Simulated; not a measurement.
# C₄H₃F₇: one molecule under many settings

Aim: run C₄H₃F₇ under a spread of inputs, and see what each costs and gives.

The runs use an electronic-structure code, Gaussian basis; the settings change from run to run.

**1. The geometry**

An earlier PBE0-D4 in a triple-zeta def2 set relaxation fixed the geometry.

SMILES `FC(F)CC(F)(F)C(F)(F)F`, 14 atoms, charge 0, spin multiplicity 1.

Atoms are counted from 1 here; the program's logs count them from 0.

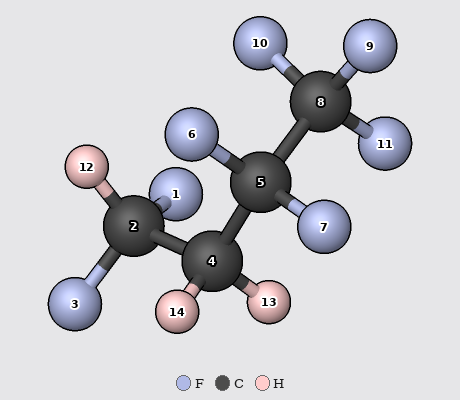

The geometry (fluorine light blue, carbon dark grey, hydrogen pink); atoms are numbered from 1 in the order of the file.

**2. B3LYP5/ANO-RCC-VTZP**

Set apart from the defaults: charge -1, multiplicity 2.

in.yaml reads:

```yaml
crystal:
  periodic: [false, false, false]
  atoms:
    - {symbol: F, position_ang: [-1.514496, -1.042852, 1.194507]}
    - {symbol: C, position_ang: [-0.818657, 0.086869, 1.463541]}
    - {symbol: F, position_ang: [-0.680423, 0.159252, 2.810965]}
    - {symbol: C, position_ang: [0.560135, 0.021664, 0.844778]}
    - {symbol: C, position_ang: [0.660919, 0.433373, -0.605403]}
    - {symbol: F, position_ang: [0.237514, 1.709335, -0.758812]}
    - {symbol: F, position_ang: [1.960049, 0.386382, -0.970278]}
    - {symbol: C, position_ang: [-0.118618, -0.422620, -1.630655]}
    - {symbol: F, position_ang: [0.207721, -0.070194, -2.866123]}
    - {symbol: F, position_ang: [-1.427760, -0.252709, -1.477743]}
    - {symbol: F, position_ang: [0.169825, -1.710334, -1.465140]}
    - {symbol: H, position_ang: [-1.414003, 0.943675, 1.135233]}
    - {symbol: H, position_ang: [0.958256, -0.986587, 0.967696]}
    - {symbol: H, position_ang: [1.206439, 0.715546, 1.386334]}
basis:
  gaussian: {orbitals: ANO-RCC-VTZP}
total_charge: -1
magnetization: {spin_polarized: true, initial_magnetization: 1}
hamiltonian: {xc: {name: B3LYP5}}
```

Command:

```bash
$ dft run in.yaml --threads 4 --pin off --events-out ev --progress --plain --max-ram 63488MiB --backend cuda --devices 0, --max-vram 37GiB
```

The log of the run:

```text
Functional definition: B3LYP5
  name "B3LYP5"
  cite "Stephens, Devlin, Chabalowski & Frisch, J. Phys. Chem. 98, 11623 (1994) doi:10.1021/j100096a001"
  cite "Becke, Phys. Rev. A 38, 3098 (1988) doi:10.1103/PhysRevA.38.3098"
  cite "Lee, Yang & Parr, Phys. Rev. B 37, 785 (1988) doi:10.1103/PhysRevB.37.785"
  cite "Vosko, Wilk & Nusair, Can. J. Phys. 58, 1200 (1980) doi:10.1139/p80-159"
  parameter a0 = 0.2
  parameter ax = 0.72
  parameter ac = 0.81
  exchange = (1 - a0 - ax)*slater_x + ax*b88_x + a0*exact_x
  correlation = (1 - ac)*vwn5_c + ac*lyp_c
2520 factors; their error is unknown
mean field evaluation 1: about -23228.9145 eV, gradient 3.8e1 eV
mean field evaluation 2: about -23224.9149 eV, gradient 5.1e1 eV
mean field evaluation 4: about -23234.2221 eV, gradient 3.6e0 eV
mean field evaluation 8: about -23234.2679 eV, gradient 7.4e-2 eV
mean field evaluation 16: about -23234.3159 eV, gradient 1.4e-3 eV
mean field evaluation 32: about -23234.2976 eV, gradient 1.5e0 eV
mean field -23234.31585864 eV, -853.8453590201 hartree, gradient 1.1e-5 eV, S^2 0.750066; 6 other end points of the search recorded, 0 dependent functions left out
reference -23234.31612058 eV, -853.8453686460 hartree; 46, 45 occupied and 326, 327 virtual orbitals, 2520 factors
Total energy: -23234.31612058 eV, -853.8453686460 hartree
Relativity: scalar
```

Wall time 13 s (1 × H100 (card shared with other runs) with 4 threads of AMD EPYC 7R13, shared host); peak host memory 1.3 GiB.

⟨S²⟩ 0.750.

**3. BCCD(T)/def2-mTZVP**

This run has atoms shaken by 0.08 Å.

in.yaml reads:

```yaml
crystal:
  periodic: [false, false, false]
  atoms:
    - {symbol: F, position_ang: [-1.597785, -0.956968, 1.136108]}
    - {symbol: C, position_ang: [-0.634820, -0.008326, 1.375614]}
    - {symbol: F, position_ang: [-0.714627, 0.195703, 2.899947]}
    - {symbol: C, position_ang: [0.682083, 0.067070, 0.794008]}
    - {symbol: C, position_ang: [0.635081, 0.496269, -0.696997]}
    - {symbol: F, position_ang: [0.170457, 1.855322, -0.767685]}
    - {symbol: F, position_ang: [2.052944, 0.364087, -0.974978]}
    - {symbol: C, position_ang: [-0.180187, -0.444968, -1.683683]}
    - {symbol: F, position_ang: [0.061937, -0.029125, -2.963352]}
    - {symbol: F, position_ang: [-1.477671, -0.292873, -1.496558]}
    - {symbol: F, position_ang: [0.160084, -1.588923, -1.681146]}
    - {symbol: H, position_ang: [-1.450587, 1.068788, 1.239829]}
    - {symbol: H, position_ang: [1.133036, -0.883030, 1.002426]}
    - {symbol: H, position_ang: [1.132308, 0.752491, 1.380933]}
basis:
  gaussian: {orbitals: def2-mTZVP}
hamiltonian: {xc: {name: HF}}
correlation: {method: bccd_t}
```

Same command.

The log of the run:

```text
Functional definition: HF
  name "HF"
  cite "Fock, Z. Phys. 61, 126 (1930) doi:10.1007/BF01340294"
  parent pbe
  exchange = exact_x
  correlation = 0
1840 factors; integrals over basis functions are off by at most 1.3e-3 eV
mean field evaluation 1: about -23106.6302 eV, gradient 6.7e1 eV
mean field evaluation 2: about -23106.8469 eV, gradient 6.7e1 eV
mean field evaluation 4: about -23115.5830 eV, gradient 6.0e0 eV
mean field evaluation 8: about -23115.7184 eV, gradient 5.6e-1 eV
mean field evaluation 16: about -23112.2211 eV, gradient 4.7e1 eV
mean field -23115.71974132 eV, -849.4870320958 hartree, gradient 8.1e-6 eV, S^2 0.000000; 0 other end points of the search recorded, 0 dependent functions left out
11 core orbitals not correlated: weight in the atoms' cores, before any rotation towards them, 1.000 or more for the frozen orbitals, at most 0.000 for the correlated occupied ones
reference -23115.71974132 eV, -849.4870320958 hartree; 34, 34 occupied and 173, 173 virtual orbitals, 1840 factors
second order -51.74709476 eV of doubles, -0.00000000 eV of singles
cycle   1  -50.43085272 eV  change     1.3e0 eV  update   1.8e-1
cycle   2  -51.72481465 eV  change    -1.3e0 eV  update   6.8e-2
cycle   3  -52.04339813 eV  change   -3.2e-1 eV  update   2.7e-2
cycle   4  -52.01487922 eV  change    2.9e-2 eV  update   7.1e-3
cycle   5  -52.00582290 eV  change    9.1e-3 eV  update   2.1e-3
cycle   6  -52.00723244 eV  change   -1.4e-3 eV  update   9.7e-4
cycle   7  -52.00640094 eV  change    8.3e-4 eV  update   3.4e-4
cycle   8  -52.00571431 eV  change    6.9e-4 eV  update   1.2e-4
cycle   9  -52.00566621 eV  change    4.8e-5 eV  update   4.5e-5
perturbative correction -1.93419088 eV, -0.0710802037 hartree
Total energy: -23169.65959841 eV, -851.4692852822 hartree
```

It took 9 s on 1 × H100 (card shared with other runs) with 4 threads of AMD EPYC 7R13, shared host; peak host memory 0.83 GiB.

**4. r2SCANh/STO-3G**

This run has multiplicity 3, atoms shaken by 0.08 Å, the search for lower states set to light.

in.yaml reads:

```yaml
crystal:
  periodic: [false, false, false]
  atoms:
    - {symbol: F, position_ang: [-1.500714, -1.059684, 1.162534]}
    - {symbol: C, position_ang: [-0.778530, -0.014163, 1.496000]}
    - {symbol: F, position_ang: [-0.641280, 0.194558, 2.747193]}
    - {symbol: C, position_ang: [0.735280, 0.064153, 0.796475]}
    - {symbol: C, position_ang: [0.665023, 0.435945, -0.758374]}
    - {symbol: F, position_ang: [0.350649, 1.693256, -0.713153]}
    - {symbol: F, position_ang: [1.960994, 0.321821, -0.939708]}
    - {symbol: C, position_ang: [0.025002, -0.295536, -1.674747]}
    - {symbol: F, position_ang: [0.158858, -0.156327, -2.900850]}
    - {symbol: F, position_ang: [-1.351927, -0.416813, -1.398066]}
    - {symbol: F, position_ang: [0.026873, -1.739026, -1.476564]}
    - {symbol: H, position_ang: [-1.378525, 0.899365, 1.011650]}
    - {symbol: H, position_ang: [1.018117, -0.943423, 0.956527]}
    - {symbol: H, position_ang: [1.266416, 0.707140, 1.192955]}
basis:
  gaussian: {orbitals: STO-3G}
magnetization: {spin_polarized: true, initial_magnetization: 2}
hamiltonian: {xc: {name: r2SCANh}}
scf: {lower_state_search: light}
output: {forces: true}
```

Command:

```bash
$ dft run in.yaml --threads 4 --pin off --events-out ev --progress --plain --max-ram 63488MiB --backend cpu
```

The log of the run:

```text
Functional definition: r2SCANh
  name "r2SCANh"
  cite "Bursch, Neugebauer, Ehlert & Grimme, J. Chem. Phys. 156, 134105 (2022) doi:10.1063/5.0086040"
  cite "Furness, Kaplan, Ning, Perdew & Sun, J. Phys. Chem. Lett. 11, 8208 (2020) doi:10.1021/acs.jpclett.0c02405"
  cite "Furness, Kaplan, Ning, Perdew & Sun, J. Phys. Chem. Lett. 11, 9248 (2020) doi:10.1021/acs.jpclett.0c03077"
  parent r2scan
  parameter a = 0.1
  parameter k0 = 0.174
  parameter k1 = 0.065
  parameter a1 = 4.9479
  exchange = (1 - a)*r2scan_x(k0 = k0, k1 = k1, a1 = a1) + a*exact_x
  correlation = r2scan_c
866 factors; integrals over basis functions are off by at most 3.9e-5 eV
mean field evaluation 1: about -22860.9895 eV, gradient 2.5e1 eV
mean field evaluation 2: about -22789.5662 eV, gradient 9.4e1 eV
mean field evaluation 4: about -22864.5046 eV, gradient 2.0e1 eV
mean field evaluation 8: about -22867.8700 eV, gradient 1.3e0 eV
mean field evaluation 16: about -22867.8334 eV, gradient 3.1e-2 eV
mean field evaluation 32: about -22867.2022 eV, gradient 6.2e0 eV
mean field -22867.83338423 eV, -840.3773764964 hartree, gradient 3.6e-5 eV, S^2 2.005112; 6 other end points of the search recorded, 0 dependent functions left out
the calculation of the forces begins
reference -22867.83338795 eV, -840.3773766330 hartree; 46, 44 occupied and 12, 14 virtual orbitals, 866 factors
Total energy: -22867.83338795 eV, -840.3773766330 hartree
Atom 0 at    -1.500714    -1.059684     1.162534 Å, force    -1.610237    -4.383937    -0.644265 eV/Å
Atom 1 at    -0.778530    -0.014163     1.496000 Å, force     1.272712     6.221635    -7.256502 eV/Å
Atom 2 at    -0.641280     0.194558     2.747193 Å, force     0.431849     0.338351     7.282540 eV/Å
Atom 3 at     0.735280     0.064153     0.796475 Å, force   -11.070258    -9.220209    -4.063647 eV/Å
Atom 4 at     0.665023     0.435945    -0.758374 Å, force     1.151017    -1.267201     7.301254 eV/Å
Atom 5 at     0.350649     1.693256    -0.713153 Å, force    -1.844866     8.887876    -0.083201 eV/Å
Atom 6 at     1.960994     0.321821    -0.939708 Å, force     8.475826     0.370333    -2.558784 eV/Å
Atom 7 at     0.025002    -0.295536    -1.674747 Å, force     0.056094     4.396002     1.676278 eV/Å
Atom 8 at     0.158858    -0.156327    -2.900850 Å, force     1.965595     1.591229   -10.588264 eV/Å
Atom 9 at    -1.351927    -0.416813    -1.398066 Å, force    -5.420360    -2.904703     1.680544 eV/Å
Atom 10 at     0.026873    -1.739026    -1.476564 Å, force    -2.434090    -9.849698     1.597543 eV/Å
Atom 11 at    -1.378525     0.899365     1.011650 Å, force     0.898368    -0.670244     0.604270 eV/Å
Atom 12 at     1.018117    -0.943423     0.956527 Å, force     1.598855    -1.391150    -0.081393 eV/Å
Atom 13 at     1.266416     0.707140     1.192955 Å, force     6.529495     7.881715     5.133627 eV/Å
Dipole moment:    -0.059839    -0.160498     0.019003 e Å
```

Wall time 8 s (4 threads of AMD EPYC 7R13, shared host); peak memory 0.42 GiB.

Largest force 14.969 eV/Å, dipole 0.83 D, ⟨S²⟩ 2.005.

**5. B3LYP5/cc-pVTZ-DK**

Set apart from the defaults: atoms shaken by 0.15 Å, finite nuclei.

in.yaml reads:

```yaml
crystal:
  periodic: [false, false, false]
  atoms:
    - {symbol: F, position_ang: [-1.373214, -1.028621, 1.380105]}
    - {symbol: C, position_ang: [-0.890078, 0.326055, 1.450048]}
    - {symbol: F, position_ang: [-0.544736, 0.190189, 2.885855]}
    - {symbol: C, position_ang: [0.621873, 0.026692, 0.658940]}
    - {symbol: C, position_ang: [0.703071, 0.522982, -0.390707]}
    - {symbol: F, position_ang: [0.336617, 1.746607, -0.633584]}
    - {symbol: F, position_ang: [1.867270, 0.203690, -0.911357]}
    - {symbol: C, position_ang: [-0.181068, -0.348981, -1.613852]}
    - {symbol: F, position_ang: [0.223744, -0.241786, -2.768806]}
    - {symbol: F, position_ang: [-1.367861, -0.280772, -1.318799]}
    - {symbol: F, position_ang: [0.102021, -1.739959, -1.332194]}
    - {symbol: H, position_ang: [-1.438900, 1.128746, 1.080939]}
    - {symbol: H, position_ang: [1.400729, -1.098830, 0.987039]}
    - {symbol: H, position_ang: [1.455638, 0.477544, 1.237116]}
basis:
  gaussian: {orbitals: cc-pVTZ-DK, nuclear_model: gaussian}
hamiltonian: {xc: {name: B3LYP5}}
output: {forces: true}
```

Command:

```bash
$ dft run in.yaml --threads 4 --pin off --events-out ev --progress --plain --max-ram 63488MiB --backend cuda --devices 0, --max-vram 37GiB
```

The log of the run:

```text
Functional definition: B3LYP5
  name "B3LYP5"
  cite "Stephens, Devlin, Chabalowski & Frisch, J. Phys. Chem. 98, 11623 (1994) doi:10.1021/j100096a001"
  cite "Becke, Phys. Rev. A 38, 3098 (1988) doi:10.1103/PhysRevA.38.3098"
  cite "Lee, Yang & Parr, Phys. Rev. B 37, 785 (1988) doi:10.1103/PhysRevB.37.785"
  cite "Vosko, Wilk & Nusair, Can. J. Phys. 58, 1200 (1980) doi:10.1139/p80-159"
  parameter a0 = 0.2
  parameter ax = 0.72
  parameter ac = 0.81
  exchange = (1 - a0 - ax)*slater_x + ax*b88_x + a0*exact_x
  correlation = (1 - ac)*vwn5_c + ac*lyp_c
1862 factors; their error is unknown
mean field evaluation 1: about -23215.5621 eV, gradient 7.7e1 eV
mean field evaluation 2: about -23205.1111 eV, gradient 1.1e2 eV
mean field evaluation 4: about -23224.8441 eV, gradient 6.4e0 eV
mean field evaluation 8: about -23224.9099 eV, gradient 1.8e-1 eV
mean field evaluation 16: about -23224.8733 eV, gradient 4.6e-4 eV
mean field -23224.87331759 eV, -853.4983520369 hartree, gradient 4.0e-5 eV, S^2 0.000000; 0 other end points of the search recorded, 0 dependent functions left out
the calculation of the forces begins
reference -23224.87354122 eV, -853.4983602551 hartree; 45, 45 occupied and 327, 327 virtual orbitals, 1862 factors
Total energy: -23224.87354122 eV, -853.4983602551 hartree
Relativity: scalar
Atom 0 at    -1.373214    -1.028621     1.380105 Å, force    -1.320835     2.471538    -1.131180 eV/Å
Atom 1 at    -0.890078     0.326055     1.450048 Å, force     6.145338    -8.319249     3.050503 eV/Å
Atom 2 at    -0.544736     0.190189     2.885855 Å, force    -0.829887     2.465512    -2.440570 eV/Å
Atom 3 at     0.621873     0.026692     0.658940 Å, force    -0.704608    -8.872486    24.838883 eV/Å
Atom 4 at     0.703071     0.522982    -0.390707 Å, force    -0.969645     2.528249   -23.522946 eV/Å
Atom 5 at     0.336617     1.746607    -0.633584 Å, force    -0.187139     3.438857     0.333747 eV/Å
Atom 6 at     1.867270     0.203690    -0.911357 Å, force     4.538020     1.136415    -1.539770 eV/Å
Atom 7 at    -0.181068    -0.348981    -1.613852 Å, force     5.215190    -3.462590     6.743579 eV/Å
Atom 8 at     0.223744    -0.241786    -2.768806 Å, force     0.480695     1.890318    -5.131215 eV/Å
Atom 9 at    -1.367861    -0.280772    -1.318799 Å, force    -6.831920     1.448340    -0.448400 eV/Å
Atom 10 at     0.102021    -1.739959    -1.332194 Å, force     0.342242     0.520354     0.138630 eV/Å
Atom 11 at    -1.438900     1.128746     1.080939 Å, force    -1.456221     1.174949     0.030624 eV/Å
Atom 12 at     1.400729    -1.098830     0.987039 Å, force    -3.679774     2.571339    -1.604996 eV/Å
Atom 13 at     1.455638     0.477544     1.237116 Å, force    -0.741457     1.008454     0.683111 eV/Å
Dipole moment:     0.046158     0.521735     0.069169 e Å
```

Run time: 3.3 s. Hardware: 1 × H100 (card shared with other runs) with 4 threads of AMD EPYC 7R13, shared host; peak host memory 0.97 GiB.

Largest force 26.385 eV/Å, dipole 2.54 D.

**6. revPBE/def2-mTZVPP**

in.yaml reads:

```yaml
crystal:
  periodic: [false, false, false]
  atoms:
    - {symbol: F, position_ang: [-1.514496, -1.042852, 1.194507]}
    - {symbol: C, position_ang: [-0.818657, 0.086869, 1.463541]}
    - {symbol: F, position_ang: [-0.680423, 0.159252, 2.810965]}
    - {symbol: C, position_ang: [0.560135, 0.021664, 0.844778]}
    - {symbol: C, position_ang: [0.660919, 0.433373, -0.605403]}
    - {symbol: F, position_ang: [0.237514, 1.709335, -0.758812]}
    - {symbol: F, position_ang: [1.960049, 0.386382, -0.970278]}
    - {symbol: C, position_ang: [-0.118618, -0.422620, -1.630655]}
    - {symbol: F, position_ang: [0.207721, -0.070194, -2.866123]}
    - {symbol: F, position_ang: [-1.427760, -0.252709, -1.477743]}
    - {symbol: F, position_ang: [0.169825, -1.710334, -1.465140]}
    - {symbol: H, position_ang: [-1.414003, 0.943675, 1.135233]}
    - {symbol: H, position_ang: [0.958256, -0.986587, 0.967696]}
    - {symbol: H, position_ang: [1.206439, 0.715546, 1.386334]}
basis:
  gaussian: {orbitals: def2-mTZVPP}
hamiltonian: {xc: {name: revPBE}}
```

Command:

```bash
$ dft run in.yaml --threads 4 --pin off --events-out ev --progress --plain --max-ram 63488MiB --backend cpu
```

The log of the run:

```text
Functional definition: revPBE
  name "revPBE"
  cite "Zhang & Yang, Phys. Rev. Lett. 80, 890 (1998) doi:10.1103/PhysRevLett.80.890"
  cite "Perdew, Burke & Ernzerhof, Phys. Rev. Lett. 77, 3865 (1996) doi:10.1103/PhysRevLett.77.3865"
  parameter kappa = 1.245
  parameter beta = 0.06672455060314922
  exchange = pbe_x(kappa = kappa, mu = beta*pi^2/3)
  correlation = pbe_c(beta = beta)
1974 factors; their error is unknown
mean field evaluation 1: about -23209.8626 eV, gradient 6.6e1 eV
mean field evaluation 2: about -23204.2577 eV, gradient 8.8e1 eV
mean field evaluation 4: about -23216.7940 eV, gradient 4.5e0 eV
mean field evaluation 8: about -23216.8303 eV, gradient 1.6e-1 eV
mean field evaluation 16: about -23216.7875 eV, gradient 3.3e-4 eV
mean field -23216.78754037 eV, -853.2012052050 hartree, gradient 5.2e-5 eV, S^2 0.000000; 0 other end points of the search recorded, 0 dependent functions left out
reference -23216.78757507 eV, -853.2012064802 hartree; 45, 45 occupied and 214, 214 virtual orbitals, 1974 factors
Total energy: -23216.78757507 eV, -853.2012064802 hartree
```

Wall time 2.5 s (4 threads of AMD EPYC 7R13, shared host); peak memory 0.47 GiB.

**7. wB97X/def2-SVP**

This run has finite nuclei.

Changes to in.yaml since step 6:

```diff
@@ -18,3 +18,4 @@
 basis:
-  gaussian: {orbitals: def2-mTZVPP}
-hamiltonian: {xc: {name: revPBE}}
+  gaussian: {orbitals: def2-SVP, nuclear_model: gaussian}
+hamiltonian: {xc: {name: wB97X}}
+output: {forces: true}
```

Launched as before.

The log of the run:

```text
Functional definition: wB97X
  name "wB97X"
  cite "Chai & Head-Gordon, J. Chem. Phys. 128, 084106 (2008) doi:10.1063/1.2834918"
  cite "Becke, J. Chem. Phys. 107, 8554 (1997) doi:10.1063/1.475007"
  parameter omega = 0.3/bohr
  parameter cx = 0.157706
  parameter cx1 = 0.726479
  parameter cx2 = 1.04760
  parameter cx3 = -5.70635
  parameter cx4 = 13.2794
  parameter css1 = -4.33879
  parameter css2 = 18.2308
  parameter css3 = -31.7430
  parameter css4 = 17.2901
  parameter cos1 = 2.37031
  parameter cos2 = -11.3995
  parameter cos3 = 6.58405
  parameter cos4 = -3.78132
  # The coefficients of nought are those of the uniform gas.
  exchange = spin_sum(e_x_unif_sr(omega)*poly(b97_u_x, 1 - cx, cx1, cx2, cx3, cx4)) + cx*exact_x_sr(omega)
      + exact_x_lr(omega)
  correlation = spin_sum(e_c_pw_same_spin*poly(b97_u_same, 1, css1, css2, css3, css4))
      + integral(e_c_pw_opposite_spin*poly(b97_u_opposite, 1, cos1, cos2, cos3, cos4))
1639 factors; integrals over basis functions are off by at most 1.2e-3 eV
334 factors; integrals over basis functions are off by at most 3.0e-6 eV
mean field evaluation 1: about -23185.8952 eV, gradient 6.2e1 eV
mean field evaluation 2: about -23186.4344 eV, gradient 6.4e1 eV
mean field evaluation 4: about -23192.2892 eV, gradient 1.8e0 eV
mean field evaluation 8: about -23192.6003 eV, gradient 1.4e-1 eV
mean field evaluation 16: about -23192.6004 eV, gradient 1.1e-4 eV
mean field -23192.60037394 eV, -852.3123432332 hartree, gradient 3.6e-5 eV, S^2 0.000000; 0 other end points of the search recorded, 0 dependent functions left out
the calculation of the forces begins
reference -23192.60035422 eV, -852.3123425085 hartree; 45, 45 occupied and 124, 124 virtual orbitals, 1639 factors
Total energy: -23192.60035422 eV, -852.3123425085 hartree
Atom 0 at    -1.514496    -1.042852     1.194507 Å, force     0.042361     0.001395    -0.109421 eV/Å
Atom 1 at    -0.818657     0.086869     1.463541 Å, force     0.039750    -0.282216     0.274547 eV/Å
Atom 2 at    -0.680423     0.159252     2.810965 Å, force     0.029258     0.015143    -0.067740 eV/Å
Atom 3 at     0.560135     0.021664     0.844778 Å, force    -0.247605     0.114331    -0.143615 eV/Å
Atom 4 at     0.660919     0.433373    -0.605403 Å, force     0.007119    -0.080415    -0.151891 eV/Å
Atom 5 at     0.237514     1.709335    -0.758812 Å, force    -0.074841     0.001686     0.024834 eV/Å
Atom 6 at     1.960049     0.386382    -0.970278 Å, force     0.007148    -0.022234    -0.021791 eV/Å
Atom 7 at    -0.118618    -0.422620    -1.630655 Å, force     0.091825     0.061082     0.057289 eV/Å
Atom 8 at     0.207721    -0.070194    -2.866123 Å, force     0.034376     0.031666    -0.015155 eV/Å
Atom 9 at    -1.427760    -0.252709    -1.477743 Å, force    -0.081614     0.031032     0.085125 eV/Å
Atom 10 at     0.169825    -1.710334    -1.465140 Å, force     0.021646    -0.037838     0.051055 eV/Å
Atom 11 at    -1.414003     0.943675     1.135233 Å, force    -0.127652     0.274159    -0.145859 eV/Å
Atom 12 at     0.958256    -0.986587     0.967696 Å, force     0.093229    -0.271045     0.028056 eV/Å
Atom 13 at     1.206439     0.715546     1.386334 Å, force     0.165000     0.163254     0.134565 eV/Å
Dipole moment:     0.140808     0.127258     0.134548 e Å
```

Wall time 5.5 s (4 threads of AMD EPYC 7R13, shared host); peak memory 0.75 GiB.

Largest force 0.396 eV/Å, dipole 1.12 D.

(Continued in part 2 of 2.)
